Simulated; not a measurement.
# VSi (quartet): PBE, r2SCAN, PBE0, B3LYP over vertical spin and charge gaps, def2-TZVPP

How well do these functionals follow the top wave-function level for VSi (quartet) over vertical spin and charge gaps?

Program: an electronic-structure code, Gaussian basis. Level of theory: def2-TZVPP, all electrons in the functionals. These are calculated values, not measurements.

To be run: PBE, r2SCAN, PBE0, B3LYP, at charge 0, quartet; charge 0, doublet; charge 0, sextet; charge 1, triplet; charge 1, quintet.

16 further runs of the same task are left out: 10 for a known fault of the program, 1 that didn't finish, 5 set aside as unsound or not needed.

**1. The geometry**

The geometry is a PBE0/def2-TZVP stationary point (not a proven minimum).

2 atoms, charge 0, spin multiplicity 4.

Atoms are counted from 1 here; the program's logs count them from 0.

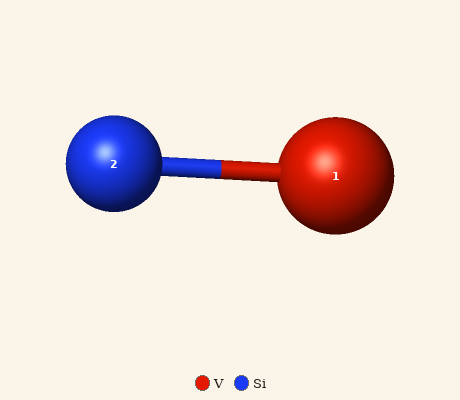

The structure; vanadium red, silicon blue; atoms are numbered from 1 in the order of the file.

No dispersion term is added. B3LYP takes the VWN-RPA correlation.

The geometry shown and the zero of energy belong to the point charge 0, quartet. The yardstick, UCCSD(T), and other wave-function levels (R restricted, U unrestricted, valence and pair active spaces) come from earlier runs.

**2. PBE, charge 0, quartet**

in.yaml

```yaml
crystal:
  periodic: [false, false, false]
  atoms:
    - {symbol: V, position_ang: [0.000000, 0.000000, 0.000000]}
    - {symbol: Si, position_ang: [0.000000, 0.000000, 2.381400]}
basis:
  gaussian: {orbitals: def2-TZVPP}
magnetization: {spin_polarized: true, initial_magnetization: 3}
hamiltonian: {xc: {name: PBE}}
output: {orbitals: {seedname: orbitals}}
```

Command:

```
$ dft run in.yaml --threads 2 --pin off --events-out ev --progress --plain --max-ram 24576MiB --backend cuda --devices 0, --max-vram 18GiB
```

The program printed:

```text
Functional definition: PBE
  name "PBE"
  cite "Perdew, Burke & Ernzerhof, Phys. Rev. Lett. 77, 3865 (1996) doi:10.1103/PhysRevLett.77.3865"
  parent pbe
  parameter kappa = 0.804
  parameter beta = 0.06672455060314922
  exchange = pbe_x(kappa = kappa, mu = beta*pi^2/3)
  correlation = pbe_c(beta = beta)
728 factors; their error is unknown
mean field evaluation 1: about -33477.2767 eV, gradient 1.4e2 eV
mean field evaluation 2: about -32455.0734 eV, gradient 3.7e2 eV
mean field evaluation 4: about -33394.5964 eV, gradient 2.0e2 eV
mean field evaluation 8: about -33550.1403 eV, gradient 5.3e0 eV
mean field evaluation 16: about -33551.2736 eV, gradient 1.1e-1 eV
mean field evaluation 32: about -33528.3742 eV, gradient 8.2e1 eV
mean field evaluation 64: about -33447.7159 eV, gradient 1.1e2 eV
mean field evaluation 96: about -33551.2324 eV, gradient 2.7e0 eV
mean field evaluation 128: about -33412.3533 eV, gradient 1.8e2 eV
mean field evaluation 160: about -33550.1452 eV, gradient 9.3e0 eV
mean field evaluation 192: about -33550.4095 eV, gradient 7.9e-1 eV
mean field evaluation 224: about -33551.2575 eV, gradient 3.7e-2 eV
mean field evaluation 256: about -33550.8929 eV, gradient 2.6e-6 eV
mean field evaluation 288: about -33550.9246 eV, gradient 4.2e-1 eV
mean field evaluation 320: about -33550.8202 eV, gradient 2.3e0 eV
mean field evaluation 352: about -33549.6718 eV, gradient 3.9e0 eV
mean field evaluation 384: about -33551.1911 eV, gradient 1.4e-1 eV
mean field -33551.25753738 eV, -1232.9859726395 hartree, gradient 2.8e-6 eV, S^2 4.303683; 25 other end points of the search recorded, 0 dependent functions left out
reference -33551.25756882 eV, -1232.9859737949 hartree; 20, 17 occupied and 86, 89 virtual orbitals, 728 factors
Total energy: -33551.25756882 eV, -1232.9859737949 hartree
```

Run time: 12 s. Hardware: 1 × H100 (card shared with other runs) with 2 threads of AMD EPYC 7R13, shared host; peak host memory 0.8 GiB.

From the report: ⟨S²⟩ of the determinant 4.304 (pure quartet: 3.75). The determinant is far from a pure spin state, so its energy mixes those of several spin states (harmless only where they are near-degenerate, as at dissociation).

**3. PBE, charge 0, doublet**

Changes to in.yaml since step 2:

```diff
@@ -7,3 +7,3 @@
   gaussian: {orbitals: def2-TZVPP}
-magnetization: {spin_polarized: true, initial_magnetization: 3}
+magnetization: {spin_polarized: true, initial_magnetization: 1}
 hamiltonian: {xc: {name: PBE}}
```

Same command.

The program printed (excerpt; [...] marks lines left out):

```text
Functional definition: PBE
  name "PBE"
  cite "Perdew, Burke & Ernzerhof, Phys. Rev. Lett. 77, 3865 (1996) doi:10.1103/PhysRevLett.77.3865"
  parent pbe
[...]
728 factors; their error is unknown
[...]
mean field -33550.92886706 eV, -1232.9738942282 hartree, gradient 9.8e-6 eV, S^2 2.372235; 33 other end points of the search recorded, 0 dependent functions left out
reference -33550.92889913 eV, -1232.9738954066 hartree; 19, 18 occupied and 87, 88 virtual orbitals, 728 factors
Total energy: -33550.92889913 eV, -1232.9738954066 hartree
```

Wall time 83 s (1 × H100 (card shared with other runs) with 2 threads of AMD EPYC 7R13, shared host); peak host memory 0.8 GiB.

From the report: ⟨S²⟩ of the determinant 2.372 (pure doublet: 0.75). The determinant is far from a pure spin state, so its energy mixes those of several spin states (harmless only where they are near-degenerate, as at dissociation).

From charge 0, quartet: +0.329 eV.

**4. PBE, charge 0, sextet**

Changes to in.yaml since step 3:

```diff
@@ -7,3 +7,3 @@
   gaussian: {orbitals: def2-TZVPP}
-magnetization: {spin_polarized: true, initial_magnetization: 1}
+magnetization: {spin_polarized: true, initial_magnetization: 5}
 hamiltonian: {xc: {name: PBE}}
```

Launched as before.

The program printed (excerpt; [...] marks lines left out):

```text
Functional definition: PBE
  name "PBE"
  cite "Perdew, Burke & Ernzerhof, Phys. Rev. Lett. 77, 3865 (1996) doi:10.1103/PhysRevLett.77.3865"
  parent pbe
[...]
728 factors; their error is unknown
[...]
mean field -33551.41945493 eV, -1232.9919229999 hartree, gradient 2.7e-6 eV, S^2 8.788098; 8 other end points of the search recorded, 0 dependent functions left out
reference -33551.41948870 eV, -1232.9919242410 hartree; 21, 16 occupied and 85, 90 virtual orbitals, 728 factors
Total energy: -33551.41948870 eV, -1232.9919242410 hartree
```

Run time: 22 s. Hardware: 1 × H100 (card shared with other runs) with 2 threads of AMD EPYC 7R13, shared host; peak host memory 0.78 GiB.

From the report: ⟨S²⟩ of the determinant 8.788 (pure sextet: 8.75).

From charge 0, quartet: -0.162 eV.

**5. PBE, charge 1, triplet**

Changes to in.yaml since step 4:

```diff
@@ -7,3 +7,4 @@
   gaussian: {orbitals: def2-TZVPP}
-magnetization: {spin_polarized: true, initial_magnetization: 5}
+total_charge: 1
+magnetization: {spin_polarized: true, initial_magnetization: 2}
 hamiltonian: {xc: {name: PBE}}
```

The command is unchanged.

The program printed (excerpt; [...] marks lines left out):

```text
Functional definition: PBE
  name "PBE"
  cite "Perdew, Burke & Ernzerhof, Phys. Rev. Lett. 77, 3865 (1996) doi:10.1103/PhysRevLett.77.3865"
  parent pbe
[...]
728 factors; their error is unknown
[...]
mean field -33544.15747074 eV, -1232.7250500030 hartree, gradient 3.2e-6 eV, S^2 3.008842; 32 other end points of the search recorded, 0 dependent functions left out
reference -33544.15750633 eV, -1232.7250513112 hartree; 19, 17 occupied and 87, 89 virtual orbitals, 728 factors
Total energy: -33544.15750633 eV, -1232.7250513112 hartree
```

Run time: 50 s. Hardware: 1 × H100 (card shared with other runs) with 2 threads of AMD EPYC 7R13, shared host; peak host memory 0.81 GiB.

From the report: ⟨S²⟩ of the determinant 3.009 (pure triplet: 2.00). The determinant is far from a pure spin state, so its energy mixes those of several spin states (harmless only where they are near-degenerate, as at dissociation).

From charge 0, quartet: +7.100 eV.

**6. PBE, charge 1, quintet**

Changes to in.yaml since step 5:

```diff
@@ -8,3 +8,3 @@
 total_charge: 1
-magnetization: {spin_polarized: true, initial_magnetization: 2}
+magnetization: {spin_polarized: true, initial_magnetization: 4}
 hamiltonian: {xc: {name: PBE}}
```

Same command.

The program printed (excerpt; [...] marks lines left out):

```text
Functional definition: PBE
  name "PBE"
  cite "Perdew, Burke & Ernzerhof, Phys. Rev. Lett. 77, 3865 (1996) doi:10.1103/PhysRevLett.77.3865"
  parent pbe
[...]
728 factors; their error is unknown
[...]
mean field -33544.46804108 eV, -1232.7364632526 hartree, gradient 8.0e-6 eV, S^2 6.165676; 13 other end points of the search recorded, 0 dependent functions left out
reference -33544.46807974 eV, -1232.7364646733 hartree; 20, 16 occupied and 86, 90 virtual orbitals, 728 factors
Total energy: -33544.46807974 eV, -1232.7364646733 hartree
```

Wall time 21 s (1 × H100 (card shared with other runs) with 2 threads of AMD EPYC 7R13, shared host); peak host memory 0.79 GiB.

From the report: ⟨S²⟩ of the determinant 6.166 (pure quintet: 6.00).

From charge 0, quartet: +6.789 eV.

**7. r2SCAN, charge 0, quartet**

in.yaml

```yaml
crystal:
  periodic: [false, false, false]
  atoms:
    - {symbol: V, position_ang: [0.000000, 0.000000, 0.000000]}
    - {symbol: Si, position_ang: [0.000000, 0.000000, 2.381400]}
basis:
  gaussian: {orbitals: def2-TZVPP}
magnetization: {spin_polarized: true, initial_magnetization: 3}
hamiltonian: {xc: {name: r2SCAN}}
output: {forces: true}
```

The command is unchanged.

The program printed (excerpt; [...] marks lines left out):

```text
Functional definition: r2SCAN
  name "r2SCAN"
  cite "Furness, Kaplan, Ning, Perdew & Sun, J. Phys. Chem. Lett. 11, 8208 (2020) doi:10.1021/acs.jpclett.0c02405"
  cite "Furness, Kaplan, Ning, Perdew & Sun, J. Phys. Chem. Lett. 11, 9248 (2020) doi:10.1021/acs.jpclett.0c03077"
  parent r2scan
[...]
728 factors; their error is unknown
[...]
mean field -33559.75054252 eV, -1233.2980848218 hartree, gradient 8.9e-11 eV, S^2 4.659869; 25 other end points of the search recorded, 0 dependent functions left out
[...]
reference -33559.75055897 eV, -1233.2980854262 hartree; 20, 17 occupied and 86, 89 virtual orbitals, 728 factors
Total energy: -33559.75055897 eV, -1233.2980854262 hartree
Atom 0 at     0.000000     0.000000     0.000000 Å, force     0.000000    -0.000000     0.105742 eV/Å
Atom 1 at     0.000000     0.000000     2.381400 Å, force    -0.000000     0.000000    -0.105742 eV/Å
Dipole moment:     0.000000    -0.000000    -0.720141 e Å
```

Run time: 29 s. Hardware: 1 × H100 (card shared with other runs) with 2 threads of AMD EPYC 7R13, shared host; peak host memory 0.81 GiB.

From the report: ⟨S²⟩ of the determinant 4.660 (pure quartet: 3.75). The determinant is far from a pure spin state, so its energy mixes those of several spin states (harmless only where they are near-degenerate, as at dissociation).

**8. r2SCAN, charge 0, doublet**

Changes to in.yaml since step 7:

```diff
@@ -7,3 +7,3 @@
   gaussian: {orbitals: def2-TZVPP}
-magnetization: {spin_polarized: true, initial_magnetization: 3}
+magnetization: {spin_polarized: true, initial_magnetization: 1}
 hamiltonian: {xc: {name: r2SCAN}}
```

The command is unchanged.

The program printed (excerpt; [...] marks lines left out):

```text
Functional definition: r2SCAN
  name "r2SCAN"
  cite "Furness, Kaplan, Ning, Perdew & Sun, J. Phys. Chem. Lett. 11, 8208 (2020) doi:10.1021/acs.jpclett.0c02405"
  cite "Furness, Kaplan, Ning, Perdew & Sun, J. Phys. Chem. Lett. 11, 9248 (2020) doi:10.1021/acs.jpclett.0c03077"
  parent r2scan
[...]
728 factors; their error is unknown
[...]
mean field -33559.54311178 eV, -1233.2904618825 hartree, gradient 1.9e-7 eV, S^2 2.835270; 29 other end points of the search recorded, 0 dependent functions left out
[...]
reference -33559.54312840 eV, -1233.2904624934 hartree; 19, 18 occupied and 87, 88 virtual orbitals, 728 factors
Total energy: -33559.54312840 eV, -1233.2904624934 hartree
Atom 0 at     0.000000     0.000000     0.000000 Å, force     0.000000     0.000000     0.006823 eV/Å
Atom 1 at     0.000000     0.000000     2.381400 Å, force    -0.000000    -0.000000    -0.006823 eV/Å
Dipole moment:     0.000006    -0.000078    -0.640358 e Å
```

Run time: 2.2 min. Hardware: 1 × H100 (card shared with other runs) with 2 threads of AMD EPYC 7R13, shared host; peak host memory 0.81 GiB.

From the report: ⟨S²⟩ of the determinant 2.835 (pure doublet: 0.75). The determinant is far from a pure spin state, so its energy mixes those of several spin states (harmless only where they are near-degenerate, as at dissociation).

From charge 0, quartet: +0.207 eV.

**9. r2SCAN, charge 0, sextet**

Changes to in.yaml since step 8:

```diff
@@ -7,4 +7,3 @@
   gaussian: {orbitals: def2-TZVPP}
-magnetization: {spin_polarized: true, initial_magnetization: 1}
+magnetization: {spin_polarized: true, initial_magnetization: 5}
 hamiltonian: {xc: {name: r2SCAN}}
-output: {forces: true}
```

Launched as before.

The program printed (excerpt; [...] marks lines left out):

```text
Functional definition: r2SCAN
  name "r2SCAN"
  cite "Furness, Kaplan, Ning, Perdew & Sun, J. Phys. Chem. Lett. 11, 8208 (2020) doi:10.1021/acs.jpclett.0c02405"
  cite "Furness, Kaplan, Ning, Perdew & Sun, J. Phys. Chem. Lett. 11, 9248 (2020) doi:10.1021/acs.jpclett.0c03077"
  parent r2scan
[...]
728 factors; their error is unknown
[...]
mean field -33559.80988860 eV, -1233.3002657501 hartree, gradient 1.3e-5 eV, S^2 8.878403; 17 other end points of the search recorded, 0 dependent functions left out
reference -33559.80990514 eV, -1233.3002663578 hartree; 21, 16 occupied and 85, 90 virtual orbitals, 728 factors
Total energy: -33559.80990514 eV, -1233.3002663578 hartree
```

It took 43 s on 1 × H100 (card shared with other runs) with 2 threads of AMD EPYC 7R13, shared host; peak host memory 0.82 GiB.

From the report: ⟨S²⟩ of the determinant 8.878 (pure sextet: 8.75).

From charge 0, quartet: -0.059 eV.

**10. r2SCAN, charge 1, triplet**

Changes to in.yaml since step 9:

```diff
@@ -7,3 +7,4 @@
   gaussian: {orbitals: def2-TZVPP}
-magnetization: {spin_polarized: true, initial_magnetization: 5}
+total_charge: 1
+magnetization: {spin_polarized: true, initial_magnetization: 2}
 hamiltonian: {xc: {name: r2SCAN}}
```

Same command.

The program printed (excerpt; [...] marks lines left out):

```text
Functional definition: r2SCAN
  name "r2SCAN"
  cite "Furness, Kaplan, Ning, Perdew & Sun, J. Phys. Chem. Lett. 11, 8208 (2020) doi:10.1021/acs.jpclett.0c02405"
  cite "Furness, Kaplan, Ning, Perdew & Sun, J. Phys. Chem. Lett. 11, 9248 (2020) doi:10.1021/acs.jpclett.0c03077"
  parent r2scan
[...]
728 factors; their error is unknown
[...]
mean field -33552.72059382 eV, -1233.0397389719 hartree, gradient 2.8e-6 eV, S^2 3.435789; 26 other end points of the search recorded, 0 dependent functions left out
reference -33552.72061022 eV, -1233.0397395746 hartree; 19, 17 occupied and 87, 89 virtual orbitals, 728 factors
Total energy: -33552.72061022 eV, -1233.0397395746 hartree
```

Run time: 38 s. Hardware: 1 × H100 (card shared with other runs) with 2 threads of AMD EPYC 7R13, shared host; peak host memory 0.82 GiB.

From the report: ⟨S²⟩ of the determinant 3.436 (pure triplet: 2.00). The determinant is far from a pure spin state, so its energy mixes those of several spin states (harmless only where they are near-degenerate, as at dissociation).

From charge 0, quartet: +7.030 eV.

**11. r2SCAN, charge 1, quintet**

Changes to in.yaml since step 10:

```diff
@@ -8,3 +8,3 @@
 total_charge: 1
-magnetization: {spin_polarized: true, initial_magnetization: 2}
+magnetization: {spin_polarized: true, initial_magnetization: 4}
 hamiltonian: {xc: {name: r2SCAN}}
```

Same command.

The program printed (excerpt; [...] marks lines left out):

```text
Functional definition: r2SCAN
  name "r2SCAN"
  cite "Furness, Kaplan, Ning, Perdew & Sun, J. Phys. Chem. Lett. 11, 8208 (2020) doi:10.1021/acs.jpclett.0c02405"
  cite "Furness, Kaplan, Ning, Perdew & Sun, J. Phys. Chem. Lett. 11, 9248 (2020) doi:10.1021/acs.jpclett.0c03077"
  parent r2scan
[...]
728 factors; their error is unknown
[...]
mean field -33553.01639360 eV, -1233.0506094136 hartree, gradient 1.7e-5 eV, S^2 6.615352; 22 other end points of the search recorded, 0 dependent functions left out
reference -33553.01641102 eV, -1233.0506100537 hartree; 20, 16 occupied and 86, 90 virtual orbitals, 728 factors
Total energy: -33553.01641102 eV, -1233.0506100537 hartree
```

It took 16 s on 1 × H100 (card shared with other runs) with 2 threads of AMD EPYC 7R13, shared host; peak host memory 0.81 GiB.

From the report: ⟨S²⟩ of the determinant 6.615 (pure quintet: 6.00). The determinant is far from a pure spin state, so its energy mixes those of several spin states (harmless only where they are near-degenerate, as at dissociation).

From charge 0, quartet: +6.734 eV.

**12. PBE0, charge 0, quartet**

in.yaml

```yaml
crystal:
  periodic: [false, false, false]
  atoms:
    - {symbol: V, position_ang: [0.000000, 0.000000, 0.000000]}
    - {symbol: Si, position_ang: [0.000000, 0.000000, 2.381400]}
basis:
  gaussian: {orbitals: def2-TZVPP}
magnetization: {spin_polarized: true, initial_magnetization: 3}
hamiltonian: {xc: {name: PBE0}}
output: {forces: true, orbitals: {seedname: orbitals}}
```

Same command.

The program printed (excerpt; [...] marks lines left out):

```text
Functional definition: PBE0
  name "PBE0"
  cite "Adamo & Barone, J. Chem. Phys. 110, 6158 (1999) doi:10.1063/1.478522"
  cite "Perdew, Burke & Ernzerhof, Phys. Rev. Lett. 77, 3865 (1996) doi:10.1103/PhysRevLett.77.3865"
  parent pbe
[...]
819 factors; their error is unknown
[...]
mean field -33552.17744297 eV, -1233.0197785465 hartree, gradient 4.3e-8 eV, S^2 4.729612; 16 other end points of the search recorded, 0 dependent functions left out
[...]
reference -33552.17746724 eV, -1233.0197794384 hartree; 20, 17 occupied and 86, 89 virtual orbitals, 819 factors
Total energy: -33552.17746724 eV, -1233.0197794384 hartree
Atom 0 at     0.000000     0.000000     0.000000 Å, force    -0.000000     0.000000     0.010429 eV/Å
Atom 1 at     0.000000     0.000000     2.381400 Å, force     0.000000    -0.000000    -0.010429 eV/Å
Dipole moment:     0.031556     0.000000    -0.725465 e Å
```

It took 12 s on 1 × H100 (card shared with other runs) with 2 threads of AMD EPYC 7R13, shared host; peak host memory 0.79 GiB.

From the report: ⟨S²⟩ of the determinant 4.730 (pure quartet: 3.75). The determinant is far from a pure spin state, so its energy mixes those of several spin states (harmless only where they are near-degenerate, as at dissociation).

**13. PBE0, charge 0, doublet**

Changes to in.yaml since step 12:

```diff
@@ -7,3 +7,3 @@
   gaussian: {orbitals: def2-TZVPP}
-magnetization: {spin_polarized: true, initial_magnetization: 3}
+magnetization: {spin_polarized: true, initial_magnetization: 1}
 hamiltonian: {xc: {name: PBE0}}
```

Launched as before.

The program printed (excerpt; [...] marks lines left out):

```text
Functional definition: PBE0
  name "PBE0"
  cite "Adamo & Barone, J. Chem. Phys. 110, 6158 (1999) doi:10.1063/1.478522"
  cite "Perdew, Burke & Ernzerhof, Phys. Rev. Lett. 77, 3865 (1996) doi:10.1103/PhysRevLett.77.3865"
  parent pbe
[...]
819 factors; their error is unknown
[...]
mean field -33551.91564156 eV, -1233.0101575220 hartree, gradient 3.7e-8 eV, S^2 2.867075; 22 other end points of the search recorded, 0 dependent functions left out
[...]
reference -33551.91566670 eV, -1233.0101584460 hartree; 19, 18 occupied and 87, 88 virtual orbitals, 819 factors
Total energy: -33551.91566670 eV, -1233.0101584460 hartree
Atom 0 at     0.000000     0.000000     0.000000 Å, force     0.000000    -0.000000    -0.197883 eV/Å
Atom 1 at     0.000000     0.000000     2.381400 Å, force    -0.000000     0.000000     0.197883 eV/Å
Dipole moment:    -0.000004    -0.000002    -0.677691 e Å
```

Wall time 81 s (1 × H100 (card shared with other runs) with 2 threads of AMD EPYC 7R13, shared host); peak host memory 0.8 GiB.

From the report: ⟨S²⟩ of the determinant 2.867 (pure doublet: 0.75). The determinant is far from a pure spin state, so its energy mixes those of several spin states (harmless only where they are near-degenerate, as at dissociation).

From charge 0, quartet: +0.262 eV.

Orbitals, density, ELF and potential are computed afterwards from the orbital file.

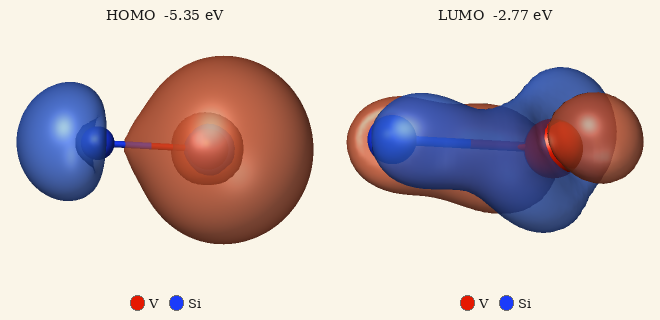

PBE0/def2-TZVPP orbitals (alpha spin) near the gap, drawn at the value that encloses 70 % of each; the two colours are the two signs.

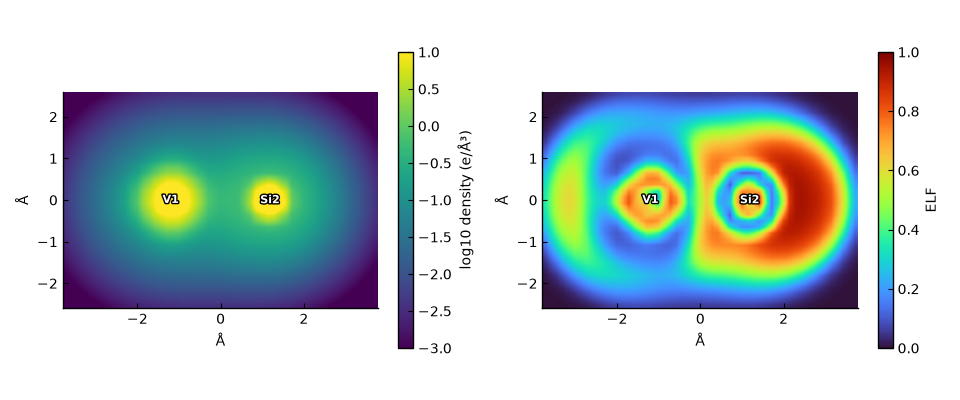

Density (left) and ELF (right) in a plane through or near 2 of the atoms.

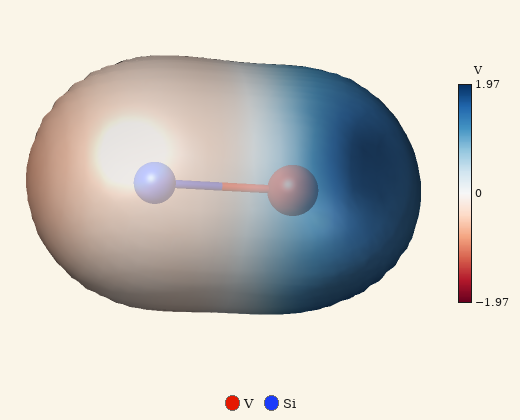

The potential that a unit positive charge feels on the 0.002 e/bohr³ surface, from -0.66 V near Si2 to 1.97 V near V1.

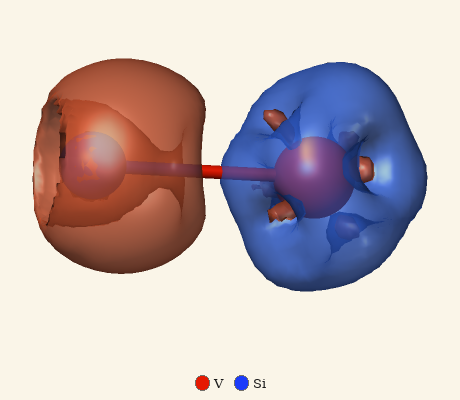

Spin density at ±0.1 e/Å³ (alpha excess blue, beta excess red).

(Continued in part 2 of 2.)
